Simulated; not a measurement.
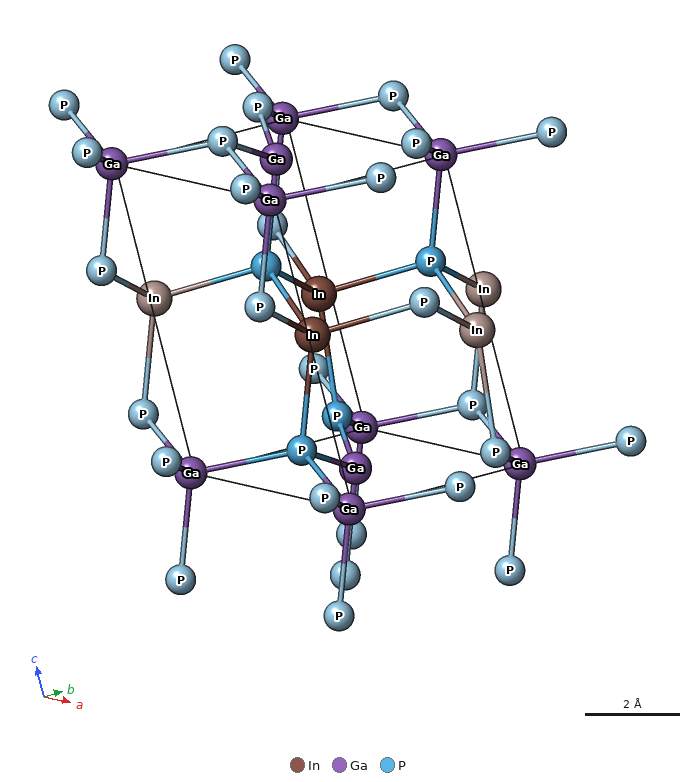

The input geometry (ball-and-stick view of the cell of the calculation, seen at an oblique angle; neighbours outside the cell are drawn fainter). An atom can appear more than once, as a periodic image.

Run report: InGaP$_{2}$, single-point calculation

The run: single-point calculation of InGaP$_{2}$ (P1, 8 atoms in the cell). Method and program: DFT PBEsol, scalar-relativistic, plane waves, PAW, no spin polarisation.

The structure derives from a Materials Project entry. It belongs to a series of runs on one base structure; here: atom 7 moved 0.75 A. Figures and captions count atoms from 1; the log counts them from 0 in places.

**Input file**
```yaml
crystal:
  lattice:
    - [-3.9989998888, 0.0, 0.0]
    - [0.0, 6.9264709869, 0.0]
    - [1.9994999444, -1.1544118311, -6.5618686715]
  atoms:
    - { symbol: In, position: [0.2254434742, 0.7499092061, 0.4977623391] }
    - { symbol: In, position: [0.7254434742, 0.2499092061, 0.4977623391] }
    - { symbol: Ga, position: [0.9764164889, 1.0002335444, 0.9997083686] }
    - { symbol: Ga, position: [0.4764164889, 0.5002335444, 0.9997083686] }
    - { symbol: P, position: [0.7974677027, 0.940583949, 0.6418107962] }
    - { symbol: P, position: [0.2974677027, 0.440583949, 0.6418107962] }
    - { symbol: P, position: [0.2196241829, 0.6832117245, 0.1111206306] }
    - { symbol: P, position: [0.5317234853, 0.1853358765, 0.1103223613] }
basis:
  ecutwfc: 420
kpoints:
  mp_grid: { grid: [8, 4, 8] }
hamiltonian:
  xc: pbesol
scf:
  occupations: { method: gaussian, width: 0.05 }
output:
  forces: true
  stress: true
  eigenvalues: true
  write_density: true
  write_potential: true
  elf: true
  volumetric_format: npy
```

Launch command:
```bash
dft run input.yaml --threads 2 --pin off --max-ram 5120MiB --backend cpu --events-out ev --progress --plain --runs-dir out
```

**The program's output**
```
Engine: dft, x86_64-unknown-linux-gnu
Pseudopotentials: kind: paw
Pseudopotential: In, paw, valence charge 13, recommended cutoff 420 eV (normal), In.paw
Pseudopotential: Ga, paw, valence charge 13, recommended cutoff 420 eV (normal), Ga.paw
Pseudopotential: P, paw, valence charge 5, recommended cutoff 420 eV (normal), P.paw
Functional definition: PBEsol
  exchange = pbesol_x
  correlation = pbesol_c
Crystal: 8 atoms, lattice volume = 181.757 Å³
Basis set: ecut = 420 eV, 3555 PW (Γ), exchange–correlation on 54×96×96 points (8 copies of the dense FFT grid, shifted against one another)
Bands: 44, of which v1, the nominal top of the filled ones, is band 36 counted from 1 (35 counted from 0)
Symmetry: 1 space group operations
Space group: P1 (ITA 1), of the structure as read, at distance tolerance 5.7e-5 Å
k-points: 132 of 256 (time reversal used)
Non-local potential: In, projectors of the file, l = 0: 2, l = 1: 2, l = 2: 2, l = 3: 2
Non-local potential: Ga, projectors of the file, l = 0: 2, l = 1: 2, l = 2: 3, l = 3: 1
Non-local potential: P, projectors of the file, l = 0: 2, l = 1: 2, l = 2: 2
PAW form: soft (Blöchl's): semilocal exchange-correlation on the pseudo side does not see the compensation charge
PAW frozen core: In, regenerated for the run's functional, and the local potential with it (the file was generated under x = pbe(κ = 0.804, μ = 0.2195149727645171), c = pbe(β = 0.06672455060314922))
PAW frozen core: Ga, regenerated for the run's functional, and the local potential with it (the file was generated under x = pbe(κ = 0.804, μ = 0.2195149727645171), c = pbe(β = 0.06672455060314922))
PAW frozen core: P, regenerated for the run's functional, and the local potential with it (the file was generated under x = pbe(κ = 0.804, μ = 0.2195149727645171), c = pbe(β = 0.06672455060314922))
PAW one-centre angular grid: In, 590 points (default); XC on 64 Gauss nodes
PAW one-centre angular grid: Ga, 590 points (default); XC on 64 Gauss nodes
PAW one-centre angular grid: P, 110 points (default); XC on 64 Gauss nodes
Initial density: superposition of atomic densities (neutral atoms: chi_scale 0, normalization atom), corrected by the library's trained network
Initial wavefunctions: pseudopotential atomic-orbital guess
Functional: x = pbesol(κ = 0.804, μ = 0.12345679012345678), c = pbesol(β = 0.046)
SCF iter   1: F=—  HF=-21496.713673 eV  |F-HF|=—  |Δ(HF+E_count)|=         —  Δρ=5.06e-3  dr2=7.41e-2  ethr=1.77e-3  ⟨swp⟩=9.2  Hψ=30040  notcnv=0  defer=7
preconditioner: auto → Resta (q_TF=auto, 2.338 Å⁻¹)  ε∞=4.0  [insulator: Δε(μ)=0.529 eV  Ē_g=13.443 eV  σ=0.050 eV  W_gap=1.00  n_scr=40 (ndim 8)  ℏωp=23.4 eV  f_vac=0.008  D(μ)=0.00/eV (n_scr^D=0)  ε∞_Penn≈4.0]
SCF iter   2: F=—  HF=-21496.693970 eV  |F-HF|=—  |Δ(HF+E_count)|=   1.97e-2  Δρ=2.00e-3  dr2=1.23e-2  ethr=1.03e-4  ⟨swp⟩=2.0  Hψ=8799  notcnv=0  defer=304
SCF iter   3: F=—  HF=-21496.691060 eV  |F-HF|=—  |Δ(HF+E_count)|=   2.91e-3  Δρ=5.81e-4  dr2=9.62e-4  ethr=1.70e-5  ⟨swp⟩=2.0  Hψ=10221  notcnv=0  defer=304
SCF iter   4: F=—  HF=-21496.690948 eV  |F-HF|=—  |Δ(HF+E_count)|=   1.12e-4  Δρ=3.18e-4  dr2=2.31e-4  ethr=1.34e-6  ⟨swp⟩=2.0  Hψ=10221  notcnv=0  defer=304
SCF iter   5: F=—  HF=-21496.690945 eV  |F-HF|=—  |Δ(HF+E_count)|=   2.93e-6  Δρ=9.88e-5  dr2=2.19e-5  ethr=3.21e-7  ⟨swp⟩=2.0  Hψ=10231  notcnv=0  defer=304
SCF iter   6: F=—  HF=-21496.690953 eV  |F-HF|=—  |Δ(HF+E_count)|=   7.46e-6  Δρ=2.78e-5  dr2=1.42e-6  ethr=3.04e-8  ⟨swp⟩=2.0  Hψ=10267  notcnv=0  defer=304
SCF iter   7: F=—  HF=-21496.690954 eV  |F-HF|=—  |Δ(HF+E_count)|=   1.84e-6  Δρ=1.14e-5  dr2=2.28e-7  ethr=1.97e-9  ⟨swp⟩=2.0  Hψ=10294  notcnv=0  defer=304
SCF iter   8: F=-21496.690954 eV  HF=-21496.690954 eV  |F-HF|=1.98e-9  |Δ(HF+E_count)|=   1.01e-7  Δρ=3.88e-6  dr2=2.01e-8  ethr=1.39e-10  ⟨swp⟩=17.2  Hψ=47234  notcnv=0
SCF 1 converged in 8 iterations: F = -21496.690954 eV  dr2 = 2.01e-8
  greatest PAW one-centre occupation: 0.995 electrons in one spin orbital (limit 2), on the Ga atom at site 3 (counted from 0), in its partial waves of l = 2
```

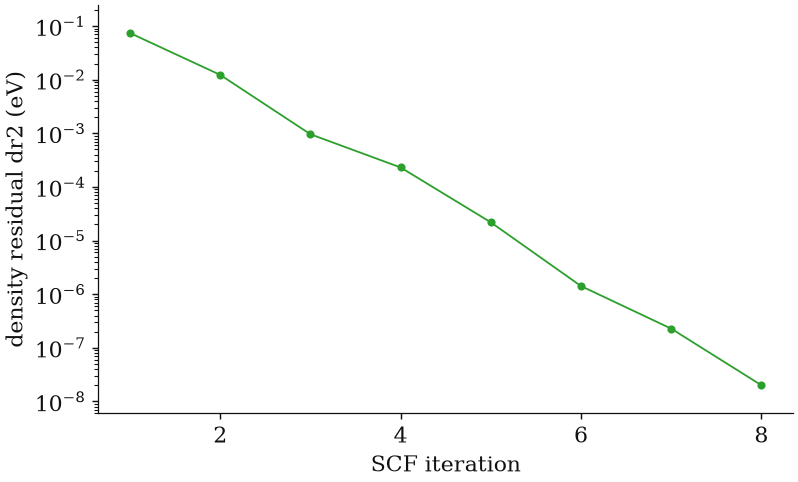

Convergence of the self-consistent field: density residual dr2 against the SCF iteration. The residual falls at every step.

```
SCF converged after 8 iterations
Free energy (F): -21496.690954 eV
Harris-Foulkes:  -21496.690954 eV  (|F-HF|=1.98e-9)
Internal energy: -21496.690954 eV  (E = F + TS)
E sigma→0 (E₀):  -21496.690954 eV
Fermi energy:    7.350684 eV
--- Per-component energies (eV) ---
  E_band       = -238.642963
  E_kinetic    = 1002.854377
  E_local      = -7286.328245  (includes V_loc(G=0)·N_el)
  E_nonlocal   = 1726.107148
  E_hartree    = 3168.041541
  E_xc         = -809.093672
  E_vxc        = -560.087619  (∫ρ·V_xc dr)
  E_paw        = -14283.224120  (= ΣΔE_a)
  E_vpaw       = -1457.276618  (= ΣTr[D̂ρ^β])
  E_aug_tail   = -0.000160  (compensation charges beyond the density's cutoff)
  E_ewald      = -5017.429968
  E_core_change = 2.382145  (= ΣΔE_core)
  E_smearing   = -0.000000  (= −TS)
  E_closure    = -0.000000  (closes the sum)
  Σ components = -21496.690954   (vs F -21496.690954, Δ=0.00e0)
--- Forces (eV/Å), atoms counted from 1 ---
  atom   1  In    -0.31647180    -0.12241153     0.44685590
  atom   2  In     0.07779487     0.02853150     0.00862530
  atom   3  Ga    -0.53351580    -0.31799672     0.03658410
  atom   4  Ga    -7.27041184    -6.60998985     4.22812100
  atom   5  P     -0.05428255     0.00158708    -0.03084329
  atom   6  P     -0.29939248    -0.05515013    -0.01690313
  atom   7  P      8.76283858     7.08589676    -4.66842276
  atom   8  P     -0.36653400    -0.01045531    -0.00399950
  max |Σ_I F_I| component: 2.50e-5 eV/Å
--- Stress (GPa, compression-positive) ---
        7.144455       6.005116      -4.223940
        6.005117       6.246938      -4.563325
       -4.223941      -4.563326       1.719639
  P = ⅓ Tr σ = 5.0370 GPa (50.370 kbar)
--- Band table (eV; the first three rows and the last of 132) ---
  k-point 0: bands = ["-8.7421", "-8.2287", "-8.2204", "-8.0325", "-8.0126", "-7.8506", "-7.7978", "-7.7752", "-7.7437", "-7.7237", "-7.4177", "-7.2984", "-7.2555", "-7.2455", "-7.1960", "-7.1776", "-7.1245", "-7.0989", "-7.0874", "-7.0625", "-5.1520", "-3.3502", "-3.1715", "-2.7399", "0.6373", "0.8336", "1.4582", "3.6969", "3.8491", "5.0661", "5.3030", "5.3819", "6.4955", "6.6432", "6.9039", "7.0764", "7.6249", "8.5981", "9.0408", "9.6353", "10.1515", "10.5603", "11.0272", "11.1851"]
  k-point 1: bands = ["-8.7421", "-8.2288", "-8.2204", "-8.0325", "-8.0127", "-7.8507", "-7.7980", "-7.7752", "-7.7438", "-7.7238", "-7.4171", "-7.2993", "-7.2556", "-7.2457", "-7.1956", "-7.1776", "-7.1240", "-7.0990", "-7.0874", "-7.0624", "-5.1081", "-3.4362", "-3.2301", "-2.6860", "0.7258", "0.8739", "1.3638", "3.6761", "4.1681", "4.9296", "5.3804", "5.4615", "6.2883", "6.5288", "6.6688", "7.0506", "7.8449", "8.7431", "9.0323", "9.5674", "10.1280", "10.4937", "10.6657", "11.2215"]
  k-point 2: bands = ["-8.7420", "-8.2289", "-8.2205", "-8.0326", "-8.0130", "-7.8512", "-7.7982", "-7.7752", "-7.7438", "-7.7239", "-7.4156", "-7.3013", "-7.2560", "-7.2461", "-7.1949", "-7.1777", "-7.1229", "-7.0991", "-7.0875", "-7.0623", "-4.9800", "-3.6973", "-3.3041", "-2.5683", "0.5648", "1.1608", "1.4093", "3.8674", "4.5856", "4.8213", "5.1685", "5.5948", "5.7937", "6.4867", "6.6627", "6.9919", "7.9543", "8.7688", "9.1393", "9.2804", "9.6317", "10.3380", "10.7671", "11.2119"]
  k-point 131: bands = ["-8.7467", "-8.2319", "-8.1998", "-8.0380", "-8.0143", "-7.8402", "-7.8200", "-7.7691", "-7.7479", "-7.7181", "-7.4205", "-7.4096", "-7.2132", "-7.1954", "-7.1872", "-7.1687", "-7.1359", "-7.1060", "-7.0652", "-7.0548", "-3.6639", "-3.1323", "-2.6134", "-2.5255", "0.1844", "0.9557", "1.2190", "1.9835", "3.4122", "4.0900", "4.1546", "4.4800", "4.8542", "5.2411", "5.6549", "5.9763", "8.1452", "8.5656", "8.7296", "9.0741", "9.6928", "10.8400", "11.4881", "11.5760"]
```

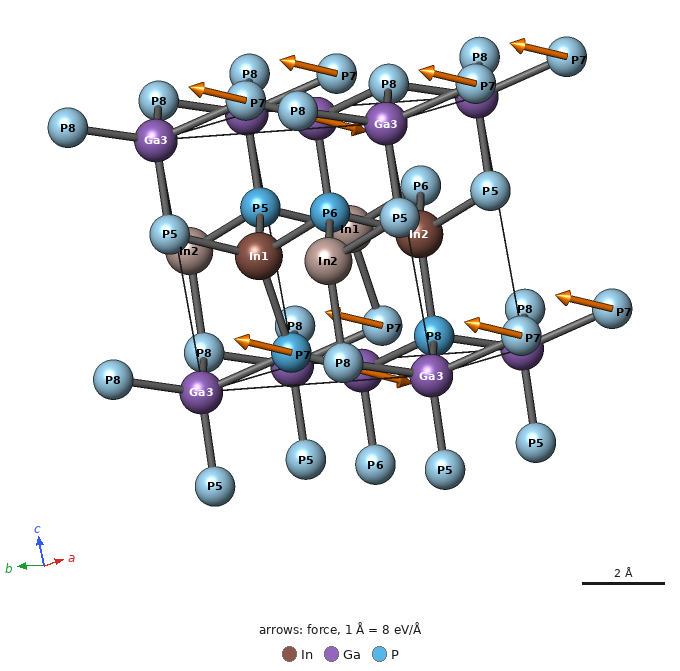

Forces on the atoms as orange arrows (ball-and-stick view of the cell of the calculation, seen at an oblique angle; neighbours outside the cell are drawn fainter; atoms are numbered from 1 in the order of the input); the smallest are left out. The largest act on P7 (12.20 eV/Å); Ga4 (10.70 eV/Å). The geometry is not a stationary point of this energy.

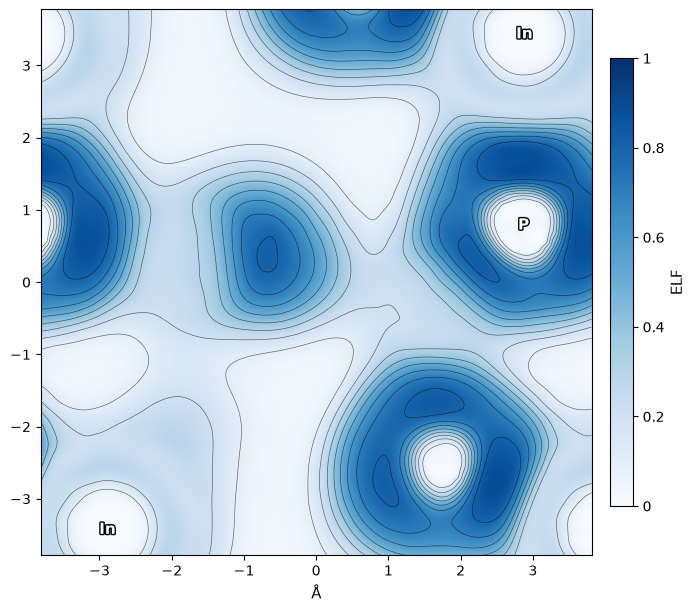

ELF on the (100) plane of the conventional cell. The section cuts through In and P sites. In–P (2.65 Å): the ELF is about 0.55 at the midpoint. In a PAW calculation such maps are meaningful between the atoms, not at the nuclei.

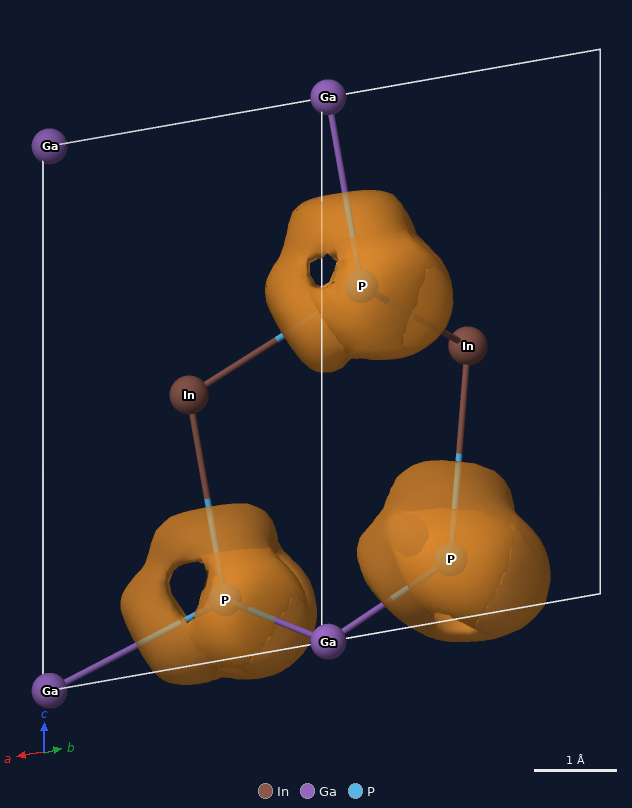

Isosurface of the electron localisation function at 0.75 (orange), seen along [110]. Only the valence region is drawn (cores and ρ < 0.01 e/Å³ removed). Sticks mark near contacts. The outline is the cell set on symmetry axes. Values along the shortest contacts: Ga–P (1.84 Å): the ELF is about 0.70 at the midpoint. In–P (2.49 Å): the ELF is about 0.55 at the midpoint.

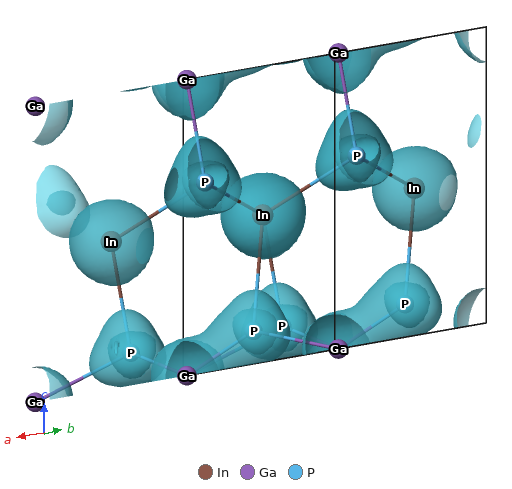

Isosurface of the valence charge density (pseudo) at 0.6 e/Å³ (cyan), seen along [110]. Sticks mark near contacts. The outline is the cell set on symmetry axes. At this value the density breaks into separate islands; it holds about 60 % of the electrons treated as valence (semicore included). It is pinched off along the In–P (2.49 Å), In–P (2.54 Å) and In–P (2.65 Å) contacts. On the grid the lowest density along these lines, outside the cores, is 1.1 e/Å³ (Ga–P, 1.84 Å), 0.49 e/Å³ (In–P, 2.49 Å), 0.45 e/Å³ (In–P, 2.54 Å) and 0.38 e/Å³ (In–P, 2.65 Å).

**Results in brief**

| quantity | value |
| --- | --- |
| outcome | converged |
| space group (tolerance 0.01 Å) | P1 (1) |
| electrons treated | 72 |
| free energy | −21496.6910 eV |
| Fermi energy | 7.351 eV |
| gap on the k-point mesh | 0.55 eV |
| pressure | 5.04 GPa |
| largest force (length of the vector) | 12.198 eV/Å |
| hardware | 2 threads of AMD EPYC (Zen 5), 32 GiB of memory available, shared host |
| wall time | 24 s (CPU time 48 s) |
| peak memory | 0.97 GiB |
